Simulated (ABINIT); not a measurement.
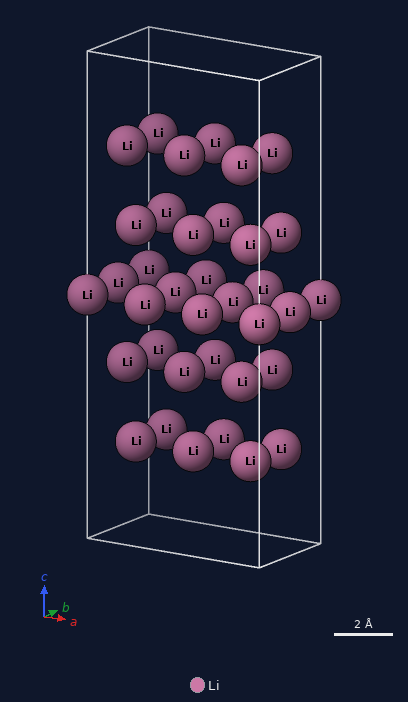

Fig. 1: The structure (spheres-only view of the 3 × 2 repeat of the cell, with the vacuum cut short, seen slightly off an axis).

# Workfunction calculation of Li (part 1 of 2)

- system: Li (slab, 5 atoms in the cell)
- method: Kohn-Sham DFT of a periodic cell, PBE, JTH PAW PBE v2.0, no spin polarisation (ABINIT 10.8.3)

The structure derives from an entry of the Crystallography Open Database.

Input file
```
# Pseudopotentials
pp_dirpath "./"
pseudos "Li.GGA_PBE-JTH.xml"

# Structure
acell 5.8847928448 5.8847928448 47.5655448183
rprim
     1.0000000000     0.0000000000     0.0000000000
    -0.5000000000     0.8660254038     0.0000000000
     0.0000000000     0.0000000000     1.0000000000
ntypat 1
znucl 3
natom 5
typat 1 1 1 1 1
xcart
     2.9423964224     1.6987933665    14.1729459347
     0.0000000000     3.3975867331    18.9778591719
     0.0000000000     0.0000000000    23.7827724092
     2.9423964224     1.6987933665    28.5876856464
     0.0000000000     3.3975867331    33.3925988836
chkprim 0
chksymtnons 0
tolsym 1.0e-6

# Plane-wave basis
ecut 408.170794 eV
pawecutdg 30.0

# k points
kptopt 1
ngkpt 10 10 1
nshiftk 1
shiftk 0.0 0.0 0.0

# Exchange and correlation
ixc 11

# Bands and occupations
nband 12
occopt 3
tsmear 0.05 eV

# SCF cycle
nstep 120
tolvrs 1.0e-9
iprcel 45

# Output
iomode 3
prtwf 0
prteig 0
prtebands 0
prtvol 2
prtden 1
prtvha 1
prtvclmb 1
prtpot 1
```

Machine: 1 thread of Arm Neoverse N1, 16 GiB of memory available, shared host.

Command:
```bash
abinit run.abi > log 2>&1
```

The program's output
```
.Version 10.8.3 of ABINIT
 Symmetries : space group P-3 m 1 (#164); Bravais hP (primitive hexag.)
================================================================================
 Values of the parameters that define the memory need of the present run
     intxc =       0    ionmov =       0      iscf =      17    lmnmax =       9
     lnmax =       5     mgfft =     180  mpssoang =       2    mqgrid =   11728
     natom =       5  nloc_mem =       2    nspden =       1   nspinor =       1
    nsppol =       1      nsym =      12    n1xccc =       1    ntypat =       1
    occopt =       3   xclevel =       2
       mpw =        3981          nfft =      103680          nkpt =          14
 PAW method is used; the additional fine FFT grid is defined by:
   mgfftf=       240    nfftf =    216000
 For the susceptibility and dielectric matrices, or tddft :
   mgfft =       100  nbnd_in_blk=     6    nfft =     22500     npw =       181
================================================================================
================================================================================

--------------------------------------------------------------------------------
------------- Echo of variables that govern the present computation ------------
--------------------------------------------------------------------------------
 -outvars: echo values of preprocessed input variables --------
            acell      5.8847928448E+00  5.8847928448E+00  4.7565544818E+01 Bohr
              amu      6.94100000E+00
          chkprim           0
      chksymtnons           0
           diemix      1.00000000E+00
             ecut      1.50000000E+01 Hartree
           iprcel          45
              ixc          11
         kptrlatt       10    0    0      0   10    0      0    0    1
          kptrlen      5.88479284E+01
            natom           5
            nband          12
            ngfft          24      24     180
          ngfftdg          30      30     240
             nkpt          14
            nstep         120
             nsym          12
           ntypat           1
           occopt           3
        pawecutdg      3.00000000E+01 Hartree
         pawxcdev           0
        prtebands           0
           prteig           0
           prtpot           1
         prtvclmb           1
           prtvha           1
           prtvol           2
            prtwf           0
            rprim      1.0000000000E+00  0.0000000000E+00  0.0000000000E+00
                      -5.0000000000E-01  8.6602540380E-01  0.0000000000E+00
                       0.0000000000E+00  0.0000000000E+00  1.0000000000E+00
          spgroup         164
           tolsym      1.00000000E-06
           tolvrs      1.00000000E-09
           tsmear      1.83746611E-03 Hartree
            typat      1  1  1  1  1
           useylm           1
           xangst      1.5570491311E+00  8.9896273498E-01  7.4999999949E+00
                      -1.6601760170E-16  1.7979254700E+00  1.0042650579E+01
                      -2.8811196595E-17 -2.5736842537E-11  1.2585301162E+01
                       1.5570491311E+00  8.9896273498E-01  1.5127951746E+01
                      -1.6601760170E-16  1.7979254700E+00  1.7670602330E+01
            xcart      2.9423964224E+00  1.6987933665E+00  1.4172945935E+01
                      -3.1372779929E-16  3.3975867331E+00  1.8977859172E+01
                      -5.4445270925E-17 -4.8635583741E-11  2.3782772409E+01
                       2.9423964224E+00  1.6987933665E+00  2.8587685646E+01
                      -3.1372779929E-16  3.3975867331E+00  3.3392598884E+01
             xred      6.6666666666E-01  3.3333333332E-01  2.9796664768E-01
                       3.3333333333E-01  6.6666666666E-01  3.9898332384E-01
                      -4.7715905301E-12 -9.5431625565E-12  5.0000000000E-01
                       6.6666666666E-01  3.3333333332E-01  6.0101667616E-01
                       3.3333333333E-01  6.6666666666E-01  7.0203335232E-01
            znucl        3.00000

================================================================================

 chkinp: Checking input parameters for consistency.

================================================================================
== DATASET  1 ==================================================================

--- !DatasetInfo
iteration_state: {dtset: 1, }
dimensions: {natom: 5, nkpt: 14, mband: 12, nsppol: 1, nspinor: 1, nspden: 1, mpw: 3981, }
cutoff_energies: {ecut:  15.0, pawecutdg:  30.0, }
electrons: {nelect:   1.50000000E+01, charge:   0.00000000E+00, occopt:   3.00000000E+00, tsmear:   1.83746611E-03, }
meta: {optdriver: 0, ionmov: 0, optcell: 0, iscf: 17, paral_kgb: 0, }
...

 Exchange-correlation functional for the present dataset will be:
  GGA: Perdew-Burke-Ernzerhof functional - ixc=11
  J.P.Perdew, K.Burke, M.Ernzerhof, PRL 77, 3865 (1996)

 Real(R)+Recip(G) space primitive vectors, cartesian coordinates (Bohr,Bohr^-1):
 R(1)=  5.8847928  0.0000000  0.0000000  G(1)=  0.1699295  0.0981089  0.0000000
 R(2)= -2.9423964  5.0963801  0.0000000  G(2)=  0.0000000  0.1962177  0.0000000
 R(3)=  0.0000000  0.0000000 47.5655448  G(3)=  0.0000000  0.0000000  0.0210236
 Unit cell volume ucvol=  1.4265450E+03 bohr^3
 Angles (23,13,12)=  9.00000000E+01  9.00000000E+01  1.20000000E+02 degrees

 Coarse grid specifications (used for wave-functions):

 getcut: wavevector=  0.0000  0.0000  0.0000  ngfft=  24  24 180
         ecut(hartree)=     15.000   => boxcut(ratio)=   2.17055

 Fine grid specifications (used for densities):

 getcut: wavevector=  0.0000  0.0000  0.0000  ngfft=  30  30 240
         ecut(hartree)=     30.000   => boxcut(ratio)=   2.04641

--- Pseudopotential description ------------------------------------------------
- pspini: atom type   1  psp file is ./Li.GGA_PBE-JTH.xml
 Pseudopotential format is: paw10
 basis_size (lnmax)=  5 (lmn_size=  9), orbitals=   0   0   0   1   1
 Spheres core radius: rc_sph= 1.60264751
 Shapefunction is BESSEL type: shapef(r,l)=aa(1,l)*jl(q(1,l)*r)+aa(2,l)*jl(q(2,l)*r)
 Radius for shape functions =  1.30023672
 Compensation charge density is not taken into account in XC energy/potential

   4.29234163E+02                                ecore*ucvol(ha*bohr**3)
--------------------------------------------------------------------------------

================================================================================

--- !BeginCycle
iteration_state: {dtset: 1, }
solver: {iscf: 17, nstep: 120, nline: 4, wfoptalg: 10, }
tolerances: {tolvrs: 1.00E-09, }
...

     iter   Etot(hartree)      deltaE(h)  residm     nres2
 ETOT  1  -37.492819366256    -3.749E+01 4.443E-01 8.689E-01
 ETOT  2  -37.615781460336    -1.230E-01 1.465E-02 6.999E-01
 ETOT  3  -37.619440428867    -3.659E-03 4.475E-03 1.352E-01
 ETOT  4  -37.644253076038    -2.481E-02 8.700E-04 9.967E-02
 ETOT  5  -37.695208687384    -5.096E-02 3.421E-04 1.522E-01
 ETOT  6  -37.729975548816    -3.477E-02 2.848E-04 2.060E-01
 ETOT  7  -37.912368961886    -1.824E-01 2.074E-01 4.488E+00
 ETOT  8  -37.814739224674     9.763E-02 3.419E-02 4.014E+00
 ETOT  9  -37.674743143010     1.400E-01 2.020E-02 1.589E+00
 ETOT 10  -38.013881785766    -3.391E-01 4.867E-02 7.297E+00
 ETOT 11  -37.586495272961     4.274E-01 2.275E-01 1.003E-01
 ETOT 12  -37.624719048819    -3.822E-02 2.548E-01 4.255E-02
 ETOT 13  -37.616073752139     8.645E-03 1.431E-02 3.518E-02
 ETOT 14  -37.612088864357     3.985E-03 1.387E-03 2.956E-02
 ETOT 15  -37.602784693347     9.304E-03 3.826E-03 2.083E-02
 ETOT 16  -37.613221935889    -1.044E-02 1.110E-03 2.993E-02
 ETOT 17  -37.612859464814     3.625E-04 2.823E-04 2.814E-02
 ETOT 18  -37.609559231307     3.300E-03 2.163E-04 2.641E-02
 ETOT 19  -37.627902445744    -1.834E-02 8.197E-04 1.031E-01
 ETOT 20  -37.608143018142     1.976E-02 2.211E-04 5.189E-02
 ETOT 21  -37.591121429202     1.702E-02 7.149E-04 2.545E-02
 ETOT 22  -37.583881398284     7.240E-03 1.452E-02 6.862E-03
 ETOT 23  -37.585171876901    -1.290E-03 1.902E-03 1.558E-02
 ETOT 24  -37.584532348042     6.395E-04 1.067E-04 4.172E-03
 ETOT 25  -37.584100136701     4.322E-04 2.890E-04 4.798E-04
 ETOT 26  -37.584084396956     1.574E-05 1.525E-04 1.105E-04
 ETOT 27  -37.584096372502    -1.198E-05 1.512E-05 1.540E-04
 ETOT 28  -37.584084663748     1.171E-05 7.973E-05 9.957E-06
 ETOT 29  -37.584084651130     1.262E-08 9.156E-06 5.298E-07
 ETOT 30  -37.584085144838    -4.937E-07 2.819E-05 9.037E-08
 ETOT 31  -37.584085108525     3.631E-08 4.041E-06 1.756E-07
 ETOT 32  -37.584085096092     1.243E-08 1.936E-06 7.463E-08
 ETOT 33  -37.584085152217    -5.613E-08 1.989E-06 3.377E-09
 ETOT 34  -37.584085156932    -4.715E-09 8.974E-07 4.837E-10

 At SCF step   34       nres2   =  4.84E-10 < tolvrs=  1.00E-09 =>converged.

 Cartesian components of stress tensor (hartree/bohr^3)
  sigma(1 1)=  5.55530306E-06  sigma(3 2)=  0.00000000E+00
  sigma(2 2)=  5.55530305E-06  sigma(3 1)=  0.00000000E+00
  sigma(3 3)=  2.33260110E-05  sigma(2 1)=  0.00000000E+00

--- !ResultsGS
iteration_state: {dtset: 1, }
comment   : Summary of ground state results
lattice_vectors:
- [  5.8847928,   0.0000000,   0.0000000, ]
- [ -2.9423964,   5.0963801,   0.0000000, ]
- [  0.0000000,   0.0000000,  47.5655448, ]
lattice_lengths: [   5.88479,    5.88479,   47.56554, ]
lattice_angles: [ 90.000,  90.000, 120.000, ] # degrees, (23, 13, 12)
lattice_volume:   1.4265450E+03
convergence: {deltae: -4.715E-09, res2:  4.837E-10, residm:  8.974E-07, diffor: null, }
etotal    :  -3.75840852E+01
entropy   :   0.00000000E+00
fermie    :  -6.17678824E-02
cartesian_stress_tensor: # hartree/bohr^3
- [  5.55530306E-06,   0.00000000E+00,   0.00000000E+00, ]
- [  0.00000000E+00,   5.55530305E-06,   0.00000000E+00, ]
- [  0.00000000E+00,   0.00000000E+00,   2.33260110E-05, ]
pressure_GPa:  -3.3772E-01
xred      :
- [  6.6667E-01,   3.3333E-01,   2.9797E-01, Li]
- [  3.3333E-01,   6.6667E-01,   3.9898E-01, Li]
- [ -4.7716E-12,  -9.5432E-12,   5.0000E-01, Li]
- [  6.6667E-01,   3.3333E-01,   6.0102E-01, Li]
- [  3.3333E-01,   6.6667E-01,   7.0203E-01, Li]
cartesian_forces: # hartree/bohr
- [ -1.47992030E-29,   1.13511549E-29,   2.10390493E-03, ]
- [  1.64435589E-30,  -1.25894627E-29,  -8.59495205E-04, ]
- [  2.35929323E-30,  -1.17639241E-29,  -0.00000000E+00, ]
- [  2.71676190E-30,  -1.15575395E-29,   8.59495205E-04, ]
- [  8.07879198E-30,   2.45597714E-29,  -2.10390493E-03, ]
force_length_stats: {min:   1.19981738E-29, max:   2.10390493E-03, mean:   1.18536005E-03, }
...

 Integrated electronic density in atomic spheres:
 ------------------------------------------------
 Atom  Sphere_radius  Integrated_density
    1        1.60265          2.04271473
    2        1.60265          2.04887607
    3        1.60265          2.04939975
    4        1.60265          2.04887607
    5        1.60265          2.04271473

================================================================================

 ----iterations are completed or convergence reached----
```

The ABINIT run behind this took 2 min (wall time) on one thread of Arm Neoverse N1. The machine was shared with other jobs, which can slow a run.
